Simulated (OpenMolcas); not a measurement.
Single-point calculation of C₂F₃N

- system: C₂F₃N, SMILES [C-]#[N+]C(F)(F)F
- method: revTPSS/aug-pcseg-1, RKS (OpenMolcas 26.06)

The geometry comes from this level: GFN2-xTB.

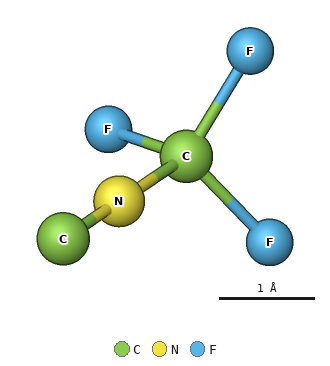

**Figure 1.** The input geometry (ball-and-stick view, seen at a tilt). Bond lengths as drawn: C–F 1.33 Å and C–N 1.16 to 1.40 Å.

**Summary**

| quantity | value |
| --- | --- |
| outcome | converged |
| total energy | −430.252403 hartree |
| basis functions | 138 |
| HOMO | −8.63 eV |
| LUMO | −1.83 eV |
| dipole moment | 1.10 debye |
| hardware | 1 thread of Arm Neoverse V1, 24 GiB of memory available, shared host |
| wall time | 32 s |
| peak memory | 1.1 GiB |

These settings are looser than, or depart from, a standard set-up, so the numbers are not reference values for this system.

**Input**
```
&gateway
baslib
$CurrDir
coord
6
bohr
C      1.60615382    -3.28833133     1.71600360
N      0.73053033    -1.49993232     0.78077814
C     -0.31598111     0.64579501    -0.33775075
F     -2.44636385     0.08556680    -1.55042580
F      1.27450689     1.66256215    -2.00063415
F     -0.84884608     2.39433969     1.39202896
basis
aug-pcseg-1
group
NoSym
&seward
&scf
ksdft
2
1.0 MGGA_X_REVTPSS
1.0 MGGA_C_REVTPSS
thresholds
1e-05 0.01 0.01 0.1
prorbitals
0
```

Command:
```bash
export MOLCAS_MEM=1860
pymolcas job.input > job.log
```

**The program's output**
```
--- Start Module: gateway ---

                                              &GATEWAY

                       available to each process: 1.9 GB of memory, 1 thread

 Basis Set     1 Label: C.AUG-PCSEG-1
 Basis set is read from library:.
 basistype.tbl is not found

 Basis Set     2 Label: N.AUG-PCSEG-1
 Basis set is read from library:.
 basistype.tbl is not found

 Basis Set     3 Label: C.AUG-PCSEG-1
 Basis set is read from library:.
 basistype.tbl is not found

 Basis Set     4 Label: F.AUG-PCSEG-1
 Basis set is read from library:.
 basistype.tbl is not found

++    Symmetry information:
      ---------------------

                    Character Table for C1

                             E
                    a        1  x, y, xy, Rz, z, xz, Ry, yz, Rx, I
--

++    Basis set information:
      ----------------------

      Basis set label: C.AUG-PCSEG-1.........

      Electronic valence basis set:
      ------------------
      Associated Effective Charge   6.000000 au
      Associated Actual Charge      6.000000 au
      Nuclear Model: Point charge

      Shell  nPrim  nBasis  Cartesian Spherical Contaminant
         s       9       4        X
         p       5       3        X
         d       2       2                 X

      Basis set label: N.AUG-PCSEG-1.........

      Electronic valence basis set:
      ------------------
      Associated Effective Charge   7.000000 au
      Associated Actual Charge      7.000000 au
      Nuclear Model: Point charge

      Shell  nPrim  nBasis  Cartesian Spherical Contaminant
         s       9       4        X
         p       5       3        X
         d       2       2                 X

      Basis set label: C.AUG-PCSEG-1.........

      Electronic valence basis set:
      ------------------
      Associated Effective Charge   6.000000 au
      Associated Actual Charge      6.000000 au
      Nuclear Model: Point charge

      Shell  nPrim  nBasis  Cartesian Spherical Contaminant
         s       9       4        X
         p       5       3        X
         d       2       2                 X

      Basis set label: F.AUG-PCSEG-1.........

      Electronic valence basis set:
      ------------------
      Associated Effective Charge   9.000000 au
      Associated Actual Charge      9.000000 au
      Nuclear Model: Point charge

      Shell  nPrim  nBasis  Cartesian Spherical Contaminant
         s       9       4        X
         p       5       3        X
         d       2       2                 X
--

++    Molecular structure info:
      -------------------------

                    ************************************************
                    **** Cartesian Coordinates / bohr, angstrom ****
                    ************************************************

     Center  Label                x              y              z                     x              y              z
        1      C1               1.606154      -3.288331       1.716004              0.849940      -1.740110       0.908070
        2      N2               0.730530      -1.499932       0.780778              0.386580      -0.793730       0.413170
        3      C3              -0.315981       0.645795      -0.337751             -0.167210       0.341740      -0.178730
        4      F4              -2.446364       0.085567      -1.550426             -1.294560       0.045280      -0.820450
        5      F5               1.274507       1.662562      -2.000634              0.674440       0.879790      -1.058690
        6      F6              -0.848846       2.394340       1.392029             -0.449190       1.267030       0.736630

                    ***************************************
                    *    InterNuclear Distances / bohr    *
                    ***************************************

               1 C1            2 N2            3 C3            4 F4            5 F5            6 F6
    1 C1       0.000000
    2 N2       2.199940        0.000000
    3 C3       4.836306        2.636368        0.000000
    4 F4       6.202874        4.247467        2.514551        0.000000
    5 F5       6.199575        4.246591        2.515681        4.066261        0.000000
    6 F6       6.198769        4.246576        2.516643        4.067006        4.068696        0.000000

                    *******************************************
                    *    InterNuclear Distances / angstrom    *
                    *******************************************

               1 C1            2 N2            3 C3            4 F4            5 F5            6 F6
    1 C1       0.000000
    2 N2       1.164158        0.000000
    3 C3       2.559263        1.395106        0.000000
    4 F4       3.282420        2.247663        1.330643        0.000000
    5 F5       3.280674        2.247199        1.331241        2.151773        0.000000
    6 F6       3.280247        2.247192        1.331750        2.152167        2.153061        0.000000

                    **************************************
                    *    Valence Bond Angles / degree    *
                    **************************************
                          Atom centers                 Phi
                      1 C1       2 N2       3 C3       179.90
                      2 N2       3 C3       4 F4       111.07
                      2 N2       3 C3       5 F5       111.00
                      2 N2       3 C3       6 F6       110.97
                      4 F4       3 C3       5 F5       107.87
                      4 F4       3 C3       6 F6       107.87
                      5 F5       3 C3       6 F6       107.90

           ***************************************************************
           *              Valence Dihedral Angles / degree               *
           ***************************************************************
                    Atom centers                       Phi1     Phi2     Theta
           1 C1       2 N2       3 C3       4 F4        179.90   111.07  -168.95
           1 C1       2 N2       3 C3       5 F5        179.90   111.00    71.03
           1 C1       2 N2       3 C3       6 F6        179.90   110.97   -48.95
--

            Nuclear Potential Energy            237.23875205 au

--- Stop Module: gateway /rc=_RC_ALL_IS_WELL_ ---

--- Start Module: seward ---

                                              &SEWARD

                       available to each process: 1.9 GB of memory, 1 thread

               SEWARD will generate:
                  Multipole Moment integrals up to order  2
                  Kinetic Energy integrals
                  Nuclear Attraction integrals (point charge)
                  One-Electron Hamiltonian integrals
                  Velocity integrals
                  Orbital angular momentum around ( -0.1335   0.2735  -0.1426 )
                  Velocity quadrupole around ( -0.1335   0.2735  -0.1426 )
                  Two-Electron Repulsion integrals

                   Integrals are discarded if absolute value <: 1.00E-14
                   Integral cutoff threshold is set to       <: 1.00E-16

            Nuclear Potential Energy            237.23875205 au

      Basis set specifications :
      Symmetry species         a
      Basis functions          138

--- Stop Module: seward /rc=_RC_ALL_IS_WELL_ ---
--- Module seward spent 9 seconds ---

--- Start Module: scf ---

                                                &SCF

                       available to each process: 1.9 GB of memory, 1 thread

 ###############################################################################
 ###     Minimized-density-differences option turned off!                    ###
 ###############################################################################
++    Input section:
      --------------

      Header of the integral files:

      Cartesian coordinates in angstrom:
      -----------------------------------------------------
      No.  Label        X            Y            Z
      -----------------------------------------------------
       1   C1         0.84994000  -1.74011000   0.90807000
       2   N2         0.38658000  -0.79373000   0.41317000
       3   C3        -0.16721000   0.34174000  -0.17873000
       4   F4        -1.29456000   0.04528000  -0.82045000
       5   F5         0.67444000   0.87979000  -1.05869000
       6   F6        -0.44919000   1.26703000   0.73663000
      -----------------------------------------------------
      Nuclear repulsion energy =  237.23875205
--

++    Orbital specifications:
      -----------------------

      Symmetry species               1
                                     a
      Frozen orbitals                0
      Occupied orbitals             23
      Secondary orbitals           115
      Deleted orbitals               0
      Total number of orbitals     138
      Number of basis functions    138
--

      Molecular charge                           0.000

      Numerical integration parameters
      --------------------------------
      Radial quadrature type:                         MHL
      Size of radial grid:                            75
      Lebedev angular grid:                           29
      Angular grid pruned with the crowding factor:  3.00E+00
                                 and fading factor:  6.00E+00
      Screening threshold for integral computation:   1.00E-11
      Radial quadrature accuracy:                     1.00E-25
      Maximum batch size:                             128
      AO values are stored on disk
      The same grid will be used for all iterations.

      DFT functional specifications
      -----------------------------
      Using Libxc version: 6.2.2
      Please cite the following reference:
      S. Lehtola, C. Steigemann, M. J.T. Oliveira, and M. A.L. Marques.,  SoftwareX 7, 1–5 (2018) doi:10.1016/j.softx.2017.11.002

      * revised Tao, Perdew, Staroverov & Scuseria
        - J. P. Perdew, A. Ruzsinszky, G. I. Csonka, L. A. Constantin, and J. Sun.,  Phys. Rev. Lett. 103, 026403 (2009) doi:10.1103/PhysRevLett.103.026403
        - J. P. Perdew, A. Ruzsinszky, G. I. Csonka, L. A. Constantin, and J. Sun.,  Phys. Rev. Lett. 106, 179902 (2011) doi:10.1103/PhysRevLett.106.179902
      * revised TPSS correlation
        - J. P. Perdew, A. Ruzsinszky, G. I. Csonka, L. A. Constantin, and J. Sun.,  Phys. Rev. Lett. 103, 026403 (2009) doi:10.1103/PhysRevLett.103.026403
        - J. P. Perdew, A. Ruzsinszky, G. I. Csonka, L. A. Constantin, and J. Sun.,  Phys. Rev. Lett. 106, 179902 (2011) doi:10.1103/PhysRevLett.106.179902

++    Optimization specifications:
      ----------------------------

      SCF Algorithm: Conventional
      D(i)-D(i-1) density differences are used
      Number of density matrices in core                 5
      Maximum number of NDDO SCF iterations            400
      Maximum number of HF SCF iterations              400
      Threshold for SCF energy change             1.00E-05
      Threshold for density matrix                1.00E-02
      Threshold for Fock matrix                   1.00E-02
      Threshold for linear dependence             1.00E-09
      Threshold at which DIIS is turned on        1.50E-01
      Maximum depth in the DIIS procedure                5
      Maximum depth in the BFGS Hessian update          30
      Threshold at which QNR/C2DIIS is turned on  7.50E-02
      Threshold for Norm(delta) (QNR/C2DIIS)      1.00E-01
      All orbitals punched on: SCFORB
--

      Input vectors read from INPORB
      Orbital file label: *Guess orbitals

++ Convergence information
                                   [...]      iterations: Energy and convergence statistics

Iter     Tot. [...]      One-elec.       Two-elec.     Energy      Max Dij or  Max Fij      DNorm      TNorm      AccCon     Time
         Energy          Energy          Energy        Change      Delta Norm                                                in Sec.
   1  -429.381335282 -1108.865820006   442.245732677   0.00E+00    6.08E-01*   1.89E-01*    8.23E+00   2.39E+02   None         2.
   2  -427.710718817 -1115.431561016   450.482090152   1.67E+00*   1.15E-01*   1.29E-01*    6.53E+00   2.45E+02   EDIIS        2.
   3  -430.214506242 -1112.709100101   445.255841811  -2.50E+00*   2.07E-01*   4.66E-02*    3.91E+00   2.41E+02   c2DIIS       2.
   4  -430.123886436 -1114.460142245   447.097503762   9.06E-02*   4.64E-02*   2.67E-02*    1.14E+00   2.42E+02   c2DIIS       2.
   5  -430.249117109 -1111.622706688   444.134837532  -1.25E-01*   1.09E-01*   1.73E-02*    1.46E+00   2.41E+02   QNRc2DIIS    2.
   6  -430.233668584 -1114.015827099   446.543406469   1.54E-02*   7.78E-02    4.37E-02*    1.04E+00   2.41E+02   QNRc2DIIS    2.
   7  -430.252164777 -1112.718657507   445.227740683  -1.85E-02*   8.01E-03    3.70E-03     5.99E-01   2.41E+02   QNRc2DIIS    2.
   8  -430.252386620 -1112.495999134   445.004860467  -2.22E-04*   1.90E-03    1.16E-03     4.52E-02   2.41E+02   QNRc2DIIS    2.
   9  -430.252402329 -1112.497230674   445.006076299  -1.57E-05*   1.14E-04    2.20E-04     1.21E-02   2.41E+02   QNRc2DIIS    2.
  10  -430.252402553 -1112.497321515   445.006166914  -2.25E-07    6.24E-04    1.85E-04     9.40E-04   2.41E+02   QNRc2DIIS    2.

       Convergence after  10 Iterations
--

 *****************************************************************************************************************************
 *                                             SCF/KS-DFT Program, Final results                                             *
 *                                                       Final Results                                                       *
 *****************************************************************************************************************************

::    Total KS-DFT energy                            -430.2524025534
      One-electron energy                           -1112.4973215150
      Two-electron energy                             445.0061669145
      Nuclear repulsion energy                        237.2387520471
      Kinetic energy (interpolated)                   428.9710350642
      Virial theorem                                    1.0029870723
      Total spin, S(S+1)                                0.0000000000
      Total spin, S                                     0.0000000000
      Max non-diagonal density matrix element           0.0006211373
      Max non-diagonal Fock matrix element              0.0000941517

      No orbitals printed

++    Molecular charges:
      ------------------

      Mulliken charges per centre
      ---------------------------

                C1      N2      C3      F4      F5      F6
      Total    6.7484  7.5464  2.6433  9.6868  9.6874  9.6877

      N-E     -0.7484 -0.5464  3.3567 -0.6868 -0.6874 -0.6877

      Total electronic charge=   46.000000

      Total            charge=   -0.000000
--

++    Molecular properties:
      ---------------------

      Charge (e):
                      =   -0.0000
      Dipole Moment (debye):
      Origin of the operator (angstrom)=   -0.0706    0.1448   -0.0755
                   X= -4.4119E-01               Y=  8.9477E-01               Z= -4.7250E-01           Total=  1.1039E+00
      Quadrupole Moment (debye*angstrom):
      Origin of the operator (angstrom)=   -0.0706    0.1448   -0.0755
                  XX= -3.2564E+01              XY=  1.9521E+00              XZ= -1.0159E+00              YY= -3.5607E+01
                  YZ=  2.0824E+00              ZZ= -3.2702E+01
      In traceless form (debye*angstrom)
                  XX=  1.5907E+00              XY=  2.9281E+00              XZ= -1.5238E+00              YY= -2.9741E+00
                  YZ=  3.1236E+00              ZZ=  1.3834E+00
--

--- Stop Module: scf /rc=_RC_ALL_IS_WELL_ ---
--- Module scf spent 22 seconds ---

.##################.
.# Happy landing! #.
.##################.

    Timing: Wall=31.92 User=26.88 System=5.02
```

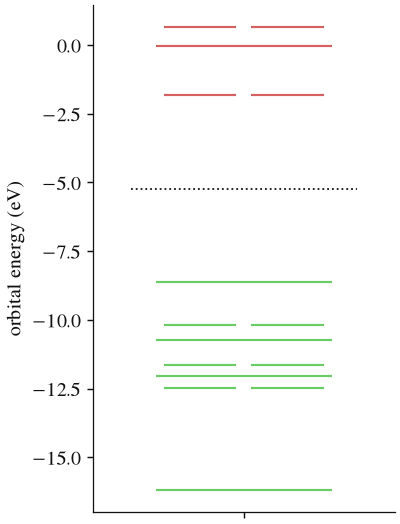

**Figure 2.** Orbital energies near the frontier; the dotted line parts filled from empty levels, and levels within 0.02 eV of each other stand side by side. Highest filled −8.63 eV, lowest empty −1.83 eV, 6.80 eV apart.
